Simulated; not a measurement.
# Run report: GdMg3, single-point calculation

System: GdMg3 (4 atoms in the cell).
Method: DFT, PBE, all-electron LAPW, scalar-relativistic, no spin polarisation.

The structure derives from an entry of the Crystallography Open Database. It belongs to a series of runs on one base structure; here: no spin polarisation, LAPW. Figures and captions count atoms from 1; the log counts them from 0 in places.

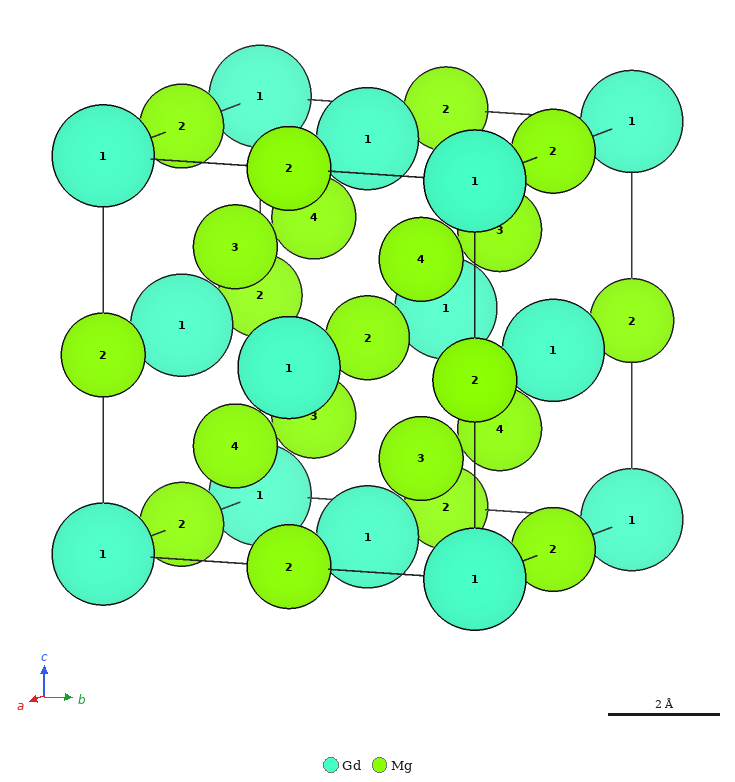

Figure 1. The structure as given in the input (spheres-only view of the cell 4 times as large as that of the calculation, set on its symmetry axes, seen slightly off an axis; atoms are numbered from 1 in the order of the input).

Input:
```yaml
crystal:
  lattice:
    - [0.0, 3.655, 3.655]
    - [3.655, 0.0, 3.655]
    - [3.655, 3.655, 0.0]
  atoms:
    - { symbol: Gd, position: [0.0, 0.0, 0.0] }
    - { symbol: Mg, position: [0.5, 0.5, 0.5] }
    - { symbol: Mg, position: [0.25, 0.25, 0.25] }
    - { symbol: Mg, position: [0.75, 0.75, 0.75] }
kpoints:
  mp_grid: { grid: [6, 6, 6] }
scf:
  occupations: { method: fermi_dirac, width: 0.03 }
hamiltonian:
  xc: pbe
  pseudopotentials: { kind: all_electron, lapw: { basis_error: 0.001 } }
output:
  forces: true
  stress: true
  eigenvalues: false
  populations: true
  dos: { projected: true, de: 0.1, e_range: [-8, 5] }
```

Run on 2 threads of Intel Xeon (Granite Rapids), 16 GiB of memory available, shared host.

Launched with:
```bash
dft run input.yaml --threads 2 --pin off --max-ram 6144MiB --backend cpu --events-out ev --progress --plain --runs-dir out
```

The program's output:
```
settings of this run that can trade accuracy for cost: output.eigenvalues: false. Do not mix this run's numbers with those of runs without the same settings; the input reference describes each key
Gd: projections on atomic orbitals take those of the free atom 1s2 2s2 2p6 3s2 3p6 3d10 4s2 4p6 4d10 4f7 5s2 5p6 5d1 6s2, of charge +0.00 (hamiltonian.pseudopotentials.projection_atoms)
Mg: projections on atomic orbitals take those of the free atom 1s2 2s2 2p6 3s2, of charge +0.00 (hamiltonian.pseudopotentials.projection_atoms)
LAPW: plane waves up to 6.456 Å⁻¹, error target 1.0e-3 eV per atom; small_component_spin mean_spin; Mg in spheres of 1.388 Å, 10 of its electrons in bands, Dirac shells []; Gd in spheres of 1.777 Å, 28 of its electrons in bands, Dirac shells [] (how accurate: hamiltonian.pseudopotentials.lapw.basis_error, Limitations)
band count auto-derived: 36 (N_el = 58.0; filled up to band 29; 35 by the electrons, moments and atoms)
Engine: dft, x86_64-unknown-linux-gnu
Pseudopotentials: kind: all_electron
Pseudopotential: Gd, LAPW, valence charge 28, lapw/all_electron/scalar/gaussian/Gd, Koelling and Harmon's equation, gaussian nucleus
Pseudopotential: Mg, LAPW, valence charge 10, lapw/all_electron/scalar/gaussian/Mg, Koelling and Harmon's equation, gaussian nucleus
Functional definition: PBE
  parameter kappa = 0.804
  parameter beta = 0.06672455060314922
  exchange = pbe_x(kappa = kappa, mu = beta*pi^2/3)
  correlation = pbe_c(beta = beta)
Crystal: 4 atoms, lattice volume = 97.654 Å³
Basis set: ecut = 158.8042864123709 eV, 459 PW (Γ), exchange–correlation at level 2
Bands: 36, of which v1, the nominal top of the filled ones, is band 29 counted from 1 (28 counted from 0)
Symmetry: 48 space group operations
Space group: Fm-3m (ITA 225), of the structure as read, at distance tolerance 4.6e-5 Å
k-points: 16 of 216
Non-local potential: Gd, projectors of the file, none
Non-local potential: Mg, projectors of the file, none
Initial density: superposition of atomic densities (chi_scale 0.1, normalization cell, long waves kept (reshape's long-wave potential 0.00 eV rms))
Initial wavefunctions: plane waves of lowest kinetic energy (no species holds an atomic orbital)
Functional: x = pbe(κ = 0.804, μ = 0.2195149727645171), c = pbe(β = 0.06672455060314922)
iter 1 solved again at ethr=6.31e-2 eV; its pass at ethr=1.00e-1 eV (dr2=3.66e1 eV) is discarded
SCF iter   1: F=—  HF=-323051.420486 eV  |F-HF|=—  |Δ(HF+E_count)|=         —  Δρ=1.10e-1  dr2=3.66e1  ethr=6.31e-2  ⟨swp⟩=2.0  Hψ=3495  notcnv=0
preconditioner: auto → Kerker (q_TF=auto, 2.501 Å⁻¹)  [metal: Δε(μ)=0.033 eV  Ē_g=3.535 eV  σ=0.030 eV  W_gap=0.26  n_scr=26 (ndim 8)  ℏωp=15.0 eV  f_vac=0.000  D(μ)=13.67/eV (n_scr^D=180)]
SCF iter   2: F=—  HF=-323556.523930 eV  |F-HF|=—  |Δ(HF+E_count)|=    5.05e2  Δρ=2.27e-1  dr2=1.53e2  ethr=6.30e-2  ⟨swp⟩=4.8  Hψ=1722  notcnv=0  defer=3  recentre
preconditioner: auto → Resta (q_TF=auto, 2.501 Å⁻¹)  ε∞=6.1  [insulator: Δε(μ)=0.101 eV  Ē_g=7.820 eV  σ=0.030 eV  W_gap=0.62  n_scr=26 (ndim 8)  ℏωp=17.6 eV  f_vac=0.000  D(μ)=2.77/eV (n_scr^D=14)  ε∞_Penn≈6.1]
SCF iter   3: F=—  HF=-323149.258662 eV  |F-HF|=—  |Δ(HF+E_count)|=    4.07e2  Δρ=1.48e-1  dr2=6.31e1  ethr=6.30e-2  ⟨swp⟩=2.9  Hψ=1618  notcnv=0
SCF iter   4: F=—  HF=-323066.491179 eV  |F-HF|=—  |Δ(HF+E_count)|=    8.28e1  Δρ=1.16e-1  dr2=3.71e1  ethr=6.30e-2  ⟨swp⟩=3.0  Hψ=1613  notcnv=0
SCF iter   5: F=—  HF=-323048.925134 eV  |F-HF|=—  |Δ(HF+E_count)|=    1.76e1  Δρ=9.83e-2  dr2=2.87e1  ethr=6.30e-2  ⟨swp⟩=2.2  Hψ=1541  notcnv=0
SCF iter   6: F=—  HF=-323041.853968 eV  |F-HF|=—  |Δ(HF+E_count)|=    7.07e0  Δρ=4.40e-2  dr2=5.69e0  ethr=4.95e-2  ⟨swp⟩=2.0  Hψ=1499  notcnv=0
iter 7 solved again at ethr=1.14e-4 eV; its pass at ethr=9.81e-3 eV (dr2=6.62e-2 eV) is discarded
SCF iter   7: F=—  HF=-323040.266514 eV  |F-HF|=—  |Δ(HF+E_count)|=    1.59e0  Δρ=6.03e-3  dr2=6.63e-2  ethr=1.14e-4  ⟨swp⟩=2.0  Hψ=2951  notcnv=0
SCF iter   8: F=—  HF=-323040.318454 eV  |F-HF|=—  |Δ(HF+E_count)|=         —  Δρ=9.74e-3  dr2=2.48e-1  ethr=1.14e-4  ⟨swp⟩=2.0  Hψ=1748  notcnv=0
the basis was enlarged: its passes take 542.4 KiB over the memory plan, 2 of 2 planned eigensolver slots
SCF iter   9: F=—  HF=-323040.259981 eV  |F-HF|=—  |Δ(HF+E_count)|=   5.85e-2  Δρ=2.76e-3  dr2=1.07e-2  ethr=1.14e-4  ⟨swp⟩=2.0  Hψ=1769  notcnv=0
SCF iter  10: F=—  HF=-323040.512663 eV  |F-HF|=—  |Δ(HF+E_count)|=   2.53e-1  Δρ=1.60e-2  dr2=7.27e-1  ethr=1.85e-5  ⟨swp⟩=3.0  Hψ=1895  notcnv=0  recentre
SCF iter  11: F=—  HF=-323040.290323 eV  |F-HF|=—  |Δ(HF+E_count)|=   2.22e-1  Δρ=5.03e-3  dr2=7.05e-2  ethr=1.85e-5  ⟨swp⟩=3.0  Hψ=1860  notcnv=0
SCF iter  12: F=—  HF=-323040.304024 eV  |F-HF|=—  |Δ(HF+E_count)|=   1.37e-2  Δρ=4.10e-3  dr2=4.80e-2  ethr=1.85e-5  ⟨swp⟩=2.0  Hψ=1669  notcnv=0
SCF iter  13: F=—  HF=-323040.266434 eV  |F-HF|=—  |Δ(HF+E_count)|=   3.76e-2  Δρ=1.13e-3  dr2=3.43e-3  ethr=1.85e-5  ⟨swp⟩=2.0  Hψ=1710  notcnv=0
SCF iter  14: F=—  HF=-323040.253188 eV  |F-HF|=—  |Δ(HF+E_count)|=   1.32e-2  Δρ=1.32e-3  dr2=4.66e-3  ethr=5.91e-6  ⟨swp⟩=2.0  Hψ=1748  notcnv=0
SCF iter  15: F=—  HF=-323040.249317 eV  |F-HF|=—  |Δ(HF+E_count)|=   3.87e-3  Δρ=1.36e-3  dr2=5.33e-3  ethr=5.91e-6  ⟨swp⟩=2.0  Hψ=1748  notcnv=0
SCF iter  16: F=—  HF=-323040.247309 eV  |F-HF|=—  |Δ(HF+E_count)|=   2.01e-3  Δρ=8.48e-5  dr2=1.28e-5  ethr=5.91e-6  ⟨swp⟩=2.0  Hψ=1747  notcnv=0
SCF iter  17: F=—  HF=-323040.247234 eV  |F-HF|=—  |Δ(HF+E_count)|=   7.50e-5  Δρ=1.88e-4  dr2=1.02e-4  ethr=2.20e-8  ⟨swp⟩=2.3  Hψ=1754  notcnv=0
SCF iter  18: F=—  HF=-323040.247156 eV  |F-HF|=—  |Δ(HF+E_count)|=   7.81e-5  Δρ=6.39e-5  dr2=1.14e-5  ethr=2.20e-8  ⟨swp⟩=2.0  Hψ=1748  notcnv=0
SCF iter  19: F=—  HF=-323040.247125 eV  |F-HF|=—  |Δ(HF+E_count)|=   3.12e-5  Δρ=2.18e-5  dr2=1.29e-6  ethr=1.96e-8  ⟨swp⟩=2.0  Hψ=1748  notcnv=0
SCF iter  20: F=—  HF=-323040.247116 eV  |F-HF|=—  |Δ(HF+E_count)|=   8.77e-6  Δρ=6.91e-6  dr2=9.93e-8  ethr=2.22e-9  ⟨swp⟩=2.0  Hψ=1748  notcnv=0
SCF iter  21: F=—  HF=-323040.247112 eV  |F-HF|=—  |Δ(HF+E_count)|=   3.90e-6  Δρ=3.82e-6  dr2=3.14e-8  ethr=1.71e-10  ⟨swp⟩=2.4  Hψ=1756  notcnv=0
SCF iter  22: F=—  HF=-323040.247112 eV  |F-HF|=—  |Δ(HF+E_count)|=   1.62e-7  Δρ=3.59e-6  dr2=3.76e-8  ethr=5.41e-11  ⟨swp⟩=2.0  Hψ=1748  notcnv=0
SCF iter  23: F=—  HF=-323040.247112 eV  |F-HF|=—  |Δ(HF+E_count)|=   2.15e-9  Δρ=3.64e-6  dr2=3.94e-8  ethr=5.41e-11  ⟨swp⟩=2.0  Hψ=1748  notcnv=0
iter 24 did not close the SCF: its close was put off for a basis of augmented plane waves that was refined there (scf_convergence_deferred on its scf_iter line)
SCF iter  24: F=-323040.247112 eV  HF=-323040.247112 eV  |F-HF|=2.11e-8  |Δ(HF+E_count)|=   8.50e-9  Δρ=9.76e-7  dr2=2.95e-9  ethr=5.41e-11  ⟨swp⟩=2.0  Hψ=1748  notcnv=0
SCF iter  25: F=—  HF=-323040.247162 eV  |F-HF|=—  |Δ(HF+E_count)|=         —  Δρ=6.28e-7  dr2=1.18e-9  ethr=5.08e-12  ⟨swp⟩=2.0  Hψ=1748  notcnv=0
the basis was enlarged: its passes take 768.7 KiB over the memory plan, 2 of 2 planned eigensolver slots
SCF iter  26: F=—  HF=-323040.247162 eV  |F-HF|=—  |Δ(HF+E_count)|=   1.52e-7  Δρ=4.64e-7  dr2=4.14e-10  ethr=3.26e-12 (applied; sched 2.03e-12)  ⟨swp⟩=2.6  Hψ=1767  notcnv=0
SCF iter  27: F=-323040.247162 eV  HF=-323040.247162 eV  |F-HF|=5.66e-8  |Δ(HF+E_count)|=   1.45e-7  Δρ=1.37e-6  dr2=5.34e-9  ethr=3.46e-12 (applied; sched 1.00e-12)  ⟨swp⟩=3.0  Hψ=1844  notcnv=0
SCF 1 converged in 27 iterations: F = -323040.247162 eV  dr2 = 5.34e-9
Following the negative reading down, search 1: the free energy F (with its fill's electron-count term) along its direction. At the converged state itself: F - F(close) = -3.492e-10 eV
  point 1 (+, 4.0e-4 eV away): F - F(close) = -2.518e-5 eV
  point 2 (+, 1.6e-3 eV away): F - F(close) = -9.692e-5 eV
  point 3 (+, 6.4e-3 eV away): F - F(close) = -3.577e-4 eV
  point 4 (+, 2.6e-2 eV away): F - F(close) = -1.117e-3 eV
  point 5 (+, 1.0e-1 eV away): F - F(close) = -8.298e-4 eV
  point 6 (-, 1.6e-3 eV away): F - F(close) = -1.040e-4 eV
  point 7 (-, 6.4e-3 eV away): F - F(close) = -4.264e-4 eV
  point 8 (-, 2.6e-2 eV away): F - F(close) = -1.720e-3 eV
  point 9 (-, 1.0e-1 eV away): F - F(close) = -6.498e-3 eV
  point 10 (-, 4.1e-1 eV away): F - F(close) = -2.287e-2 eV
  point 11 (-, 1.6e0 eV away): F - F(close) = -3.597e-2 eV
  point 12 (-, 6.6e0 eV away): F - F(close) = +6.541e-2 eV
Initial density: handed on by an earlier stage of this run
Initial wavefunctions: those handed on with the density
iter 1 solved again at ethr=9.39e-3 eV; its pass at ethr=1.00e-1 eV (dr2=5.44e0 eV) is discarded
SCF iter   1: F=—  HF=-323041.638705 eV  |F-HF|=—  |Δ(HF+E_count)|=         —  Δρ=4.31e-2  dr2=5.47e0  ethr=9.39e-3  ⟨swp⟩=2.0  Hψ=2343  notcnv=0
preconditioner: auto → Kerker (q_TF=auto, 2.501 Å⁻¹)  [metal: Δε(μ)=0.002 eV  Ē_g=2.365 eV  σ=0.030 eV  W_gap=0.02  n_scr=26 (ndim 8)  ℏωp=15.0 eV  f_vac=0.000  D(μ)=54.45/eV (n_scr^D=1686)]
SCF iter   2: F=—  HF=-323198.675700 eV  |F-HF|=—  |Δ(HF+E_count)|=         —  Δρ=1.65e-1  dr2=8.05e1  ethr=9.39e-3  ⟨swp⟩=4.8  Hψ=1861  notcnv=0  defer=1
the basis was enlarged: its passes take 305.3 KiB over the memory plan, 2 of 2 planned eigensolver slots
preconditioner: auto → Resta (q_TF=auto, 2.501 Å⁻¹)  ε∞=4.3  [insulator: Δε(μ)=0.134 eV  Ē_g=9.699 eV  σ=0.030 eV  W_gap=0.64  n_scr=26 (ndim 8)  ℏωp=17.6 eV  f_vac=0.000  D(μ)=2.53/eV (n_scr^D=14)  ε∞_Penn≈4.3]
SCF iter   3: F=—  HF=-323052.896417 eV  |F-HF|=—  |Δ(HF+E_count)|=    1.46e2  Δρ=1.04e-1  dr2=3.03e1  ethr=9.39e-3  ⟨swp⟩=3.4  Hψ=1870  notcnv=0
SCF iter   4: F=—  HF=-323057.972738 eV  |F-HF|=—  |Δ(HF+E_count)|=    5.08e0  Δρ=1.16e-1  dr2=3.95e1  ethr=9.39e-3  ⟨swp⟩=2.2  Hψ=1541  notcnv=0
iter 5 solved again at ethr=2.36e-4 eV; its pass at ethr=9.39e-3 eV (dr2=1.37e-1 eV) is discarded
SCF iter   5: F=—  HF=-323040.377737 eV  |F-HF|=—  |Δ(HF+E_count)|=    1.76e1  Δρ=7.20e-3  dr2=1.37e-1  ethr=2.36e-4  ⟨swp⟩=2.0  Hψ=2808  notcnv=0
SCF iter   6: F=—  HF=-323040.319930 eV  |F-HF|=—  |Δ(HF+E_count)|=   5.78e-2  Δρ=3.54e-3  dr2=3.50e-2  ethr=2.36e-4  ⟨swp⟩=2.0  Hψ=1643  notcnv=0
SCF iter   7: F=—  HF=-323040.333800 eV  |F-HF|=—  |Δ(HF+E_count)|=   1.39e-2  Δρ=4.69e-3  dr2=6.42e-2  ethr=6.03e-5  ⟨swp⟩=2.0  Hψ=1694  notcnv=0
SCF iter   8: F=—  HF=-323040.345665 eV  |F-HF|=—  |Δ(HF+E_count)|=   1.19e-2  Δρ=3.31e-3  dr2=3.24e-2  ethr=6.03e-5  ⟨swp⟩=2.0  Hψ=1669  notcnv=0
SCF iter   9: F=—  HF=-323040.398539 eV  |F-HF|=—  |Δ(HF+E_count)|=   5.29e-2  Δρ=6.62e-3  dr2=1.26e-1  ethr=5.58e-5  ⟨swp⟩=2.0  Hψ=1669  notcnv=0  recentre
SCF iter  10: F=—  HF=-323040.353048 eV  |F-HF|=—  |Δ(HF+E_count)|=   4.55e-2  Δρ=1.18e-3  dr2=4.36e-3  ethr=5.58e-5  ⟨swp⟩=2.0  Hψ=1644  notcnv=0
SCF iter  11: F=—  HF=-323040.352091 eV  |F-HF|=—  |Δ(HF+E_count)|=   9.57e-4  Δρ=2.41e-4  dr2=1.31e-4  ethr=7.51e-6  ⟨swp⟩=2.0  Hψ=1746  notcnv=0
SCF iter  12: F=—  HF=-323040.351722 eV  |F-HF|=—  |Δ(HF+E_count)|=   3.69e-4  Δρ=8.33e-5  dr2=1.09e-5  ethr=2.25e-7  ⟨swp⟩=2.0  Hψ=1746  notcnv=0
SCF iter  13: F=—  HF=-323040.351653 eV  |F-HF|=—  |Δ(HF+E_count)|=   6.84e-5  Δρ=3.81e-5  dr2=4.14e-6  ethr=1.87e-8  ⟨swp⟩=2.0  Hψ=1746  notcnv=0
SCF iter  14: F=—  HF=-323040.351657 eV  |F-HF|=—  |Δ(HF+E_count)|=   4.10e-6  Δρ=2.45e-5  dr2=1.35e-6  ethr=7.13e-9  ⟨swp⟩=2.0  Hψ=1746  notcnv=0
SCF iter  15: F=—  HF=-323040.351658 eV  |F-HF|=—  |Δ(HF+E_count)|=   1.36e-7  Δρ=2.02e-5  dr2=1.12e-6  ethr=2.32e-9  ⟨swp⟩=2.0  Hψ=1746  notcnv=0
SCF iter  16: F=—  HF=-323040.351657 eV  |F-HF|=—  |Δ(HF+E_count)|=   3.71e-7  Δρ=5.11e-6  dr2=6.40e-8  ethr=1.93e-9  ⟨swp⟩=2.0  Hψ=1746  notcnv=0
SCF iter  17: F=—  HF=-323040.351657 eV  |F-HF|=—  |Δ(HF+E_count)|=   6.36e-8  Δρ=2.09e-6  dr2=1.34e-8  ethr=1.10e-10  ⟨swp⟩=2.0  Hψ=1746  notcnv=0
iter 18 did not close the SCF: its close was put off for a basis of augmented plane waves that was refined there (scf_convergence_deferred on its scf_iter line)
SCF iter  18: F=-323040.351657 eV  HF=-323040.351657 eV  |F-HF|=2.62e-9  |Δ(HF+E_count)|=   4.83e-9  Δρ=3.80e-7  dr2=4.01e-10  ethr=2.31e-11  ⟨swp⟩=2.0  Hψ=1746  notcnv=0
SCF iter  19: F=—  HF=-323040.351759 eV  |F-HF|=—  |Δ(HF+E_count)|=         —  Δρ=1.14e-7  dr2=2.88e-11  ethr=3.17e-12 (applied; sched 1.00e-12)  ⟨swp⟩=2.0  Hψ=1746  notcnv=0
the basis was enlarged: its passes take 783.9 KiB over the memory plan, 2 of 2 planned eigensolver slots
SCF iter  20: F=—  HF=-323040.351760 eV  |F-HF|=—  |Δ(HF+E_count)|=   3.27e-7  Δρ=1.15e-6  dr2=3.41e-9  ethr=3.17e-12 (applied; sched 1.00e-12)  ⟨swp⟩=2.1  Hψ=1747  notcnv=0
SCF iter  21: F=—  HF=-323040.351760 eV  |F-HF|=—  |Δ(HF+E_count)|=   1.78e-8  Δρ=3.83e-6  dr2=4.28e-8  ethr=3.26e-12 (applied; sched 1.00e-12)  ⟨swp⟩=3.0  Hψ=1771  notcnv=0  recentre
SCF iter  22: F=-323040.351760 eV  HF=-323040.351760 eV  |F-HF|=3.03e-9  |Δ(HF+E_count)|=   1.57e-8  Δρ=3.03e-7  dr2=2.42e-10  ethr=3.26e-12 (applied; sched 1.00e-12)  ⟨swp⟩=3.0  Hψ=1780  notcnv=0
SCF 2 converged in 22 iterations: F = -323040.351760 eV  dr2 = 2.42e-10
The result is that of the SCF that stage 1 started: 0.10 eV lower in free energy than the state whose close was followed first; 27 iterations were spent on what was left
SCF converged after 22 iterations
Free energy (F): -323040.351760 eV
Harris-Foulkes:  -323040.351760 eV  (|F-HF|=3.03e-9)
Internal energy: -323040.241415 eV  (E = F + TS)
E sigma→0 (E₀):  -323040.296587 eV
Entropy (-TS):   -0.110344 eV (-27.586 meV/atom)
Fermi energy:    8.338501 eV
--- Per-component energies (eV) ---
  E_band       = -2334.934941
  E_kinetic    = 349740.728867
  E_xc         = -8143.883757
  E_electrostatic = -664637.086526  (all electrons and nuclei)
  E_smearing   = -0.110344  (= −TS)
  E_closure    = 0.000000  (closes the sum)
  E_atoms      = -323028.847103  (free atoms, spherical and without spin; not in F)
  Σ components = -323040.351760   (vs F -323040.351760, Δ=0.00e0)
  Basis errors (estimates in eV, not in F): energy 3.5e-4 per atom: plane waves 3.0e-4 (1.6e-4 summed), levels above the bands 5.7e-36, relativity 1.7e-8, radial functions 4.5e-5, core shells 4.0e-7; eigenvalues (radial functions only) 1.6e-6; not estimated: angular momenta, meshes, grids; target (lapw.basis_error) 1.0e-3; muffin-tin radii Mg 1.388 Å, Gd 1.777 Å
--- Forces (eV/Å), atoms counted from 1 ---
  atom   1  Gd     0.00000000    -0.00000000    -0.00000000
  atom   2  Mg    -0.00000000     0.00000000    -0.00000000
  atom   3  Mg     0.00000000     0.00000000    -0.00000000
  atom   4  Mg    -0.00000000     0.00000000    -0.00000000
  max |Σ_I F_I| component: 9.40e-19 eV/Å
--- Stress (GPa, compression-positive) ---
        1.116064       0.000000      -0.000000
        0.000000       1.116064       0.000000
       -0.000000       0.000000       1.116064
  P = ⅓ Tr σ = 1.1161 GPa (11.161 kbar)
--- Band table (eV; the first three rows and the last of 16) ---
  k-point 0: bands = ["-129.9121", "-129.9121", "-129.9121", "-129.8161", "-129.8161", "-67.1033", "-67.1029", "-67.0808", "-33.8623", "-33.8623", "-33.8623", "-33.8614", "-33.8614", "-33.8614", "-33.8337", "-33.8337", "-33.8337", "-33.8055", "-11.9056", "-11.9056", "-11.9056", "2.2842", "7.9801", "8.0997", "8.0997", "8.0997", "8.2234", "8.2234", "8.2234", "8.4751", "8.4751", "8.4751", "9.8495", "9.8495", "10.7600", "10.7600"]
  k-point 1: bands = ["-129.9121", "-129.9121", "-129.9121", "-129.8161", "-129.8161", "-67.1033", "-67.1029", "-67.0808", "-33.8646", "-33.8631", "-33.8626", "-33.8626", "-33.8612", "-33.8612", "-33.8348", "-33.8335", "-33.8335", "-33.8003", "-11.9128", "-11.9066", "-11.9066", "2.5585", "7.2836", "8.0421", "8.0950", "8.0950", "8.2289", "8.2565", "8.2565", "8.4755", "8.4935", "8.4935", "9.4293", "9.4293", "10.2738", "11.5798"]
  k-point 2: bands = ["-129.9121", "-129.9121", "-129.9121", "-129.8161", "-129.8161", "-67.1032", "-67.1030", "-67.0808", "-33.8732", "-33.8631", "-33.8631", "-33.8622", "-33.8610", "-33.8610", "-33.8344", "-33.8333", "-33.8333", "-33.7927", "-11.9271", "-11.9086", "-11.9086", "3.3411", "5.9192", "7.9720", "7.9720", "8.0379", "8.2103", "8.2886", "8.2886", "8.4260", "8.4260", "8.4764", "9.6793", "9.6793", "9.8789", "11.1662"]
  k-point 15: bands = ["-129.9121", "-129.9121", "-129.9121", "-129.8161", "-129.8161", "-67.1031", "-67.1030", "-67.0809", "-33.8831", "-33.8641", "-33.8635", "-33.8609", "-33.8591", "-33.8590", "-33.8347", "-33.8333", "-33.8332", "-33.7862", "-11.9289", "-11.9200", "-11.9158", "5.2064", "5.5512", "6.0384", "6.7833", "8.0875", "8.2645", "8.2962", "8.2990", "8.3341", "8.4116", "8.4945", "9.0921", "10.0433", "10.3377", "10.9041"]
--- Löwdin populations: 4 sites ---
  site symbol       q [e]
     0     Gd     65.2790
     1     Mg     11.1091
     2     Mg     11.1598
     3     Mg     11.1598
  spilling = 0.012924 (of n_electrons = 100.000000)
settings of this run that can trade accuracy for cost: output.eigenvalues: false. Do not mix this run's numbers with those of runs without the same settings; the input reference describes each key
```

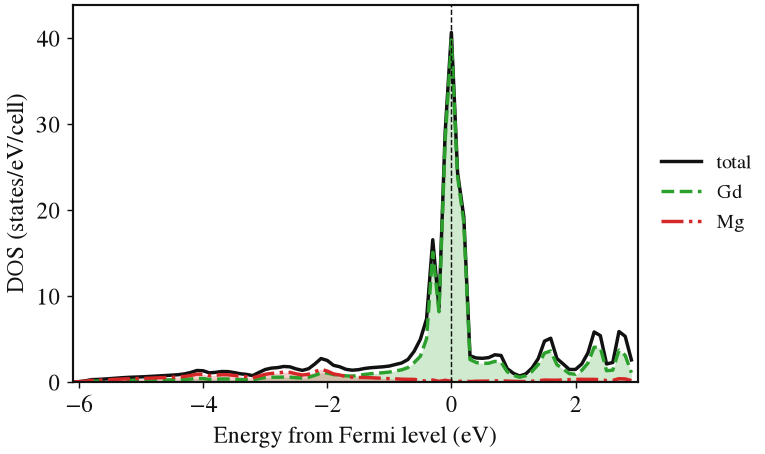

Figure 2. Density of states (projected on atomic shells), with energies from the Fermi level. There are states at the Fermi level: a metal at this level of theory.

Results in brief:

```tsv
quantity	value
outcome	converged
space group (tolerance 0.01 Å)	Fm-3m (225)
electrons in bands (core shells apart)	58
free energy	−323040.3518 eV
Fermi energy	8.339 eV
pressure	1.12 GPa
electronic character	metal
largest force (length of the vector)	under 0.001 eV/Å
wall time	17 s (CPU time 33 s)
peak memory	0.36 GiB
```

Notes:

The electronic state found may not be the lowest one. Warnings of the run: a screening estimate came out negative during mixing. The f shell of Gd is treated without spin polarisation, U or localised f states, so volume, moduli and energies can differ much from those of the real material.
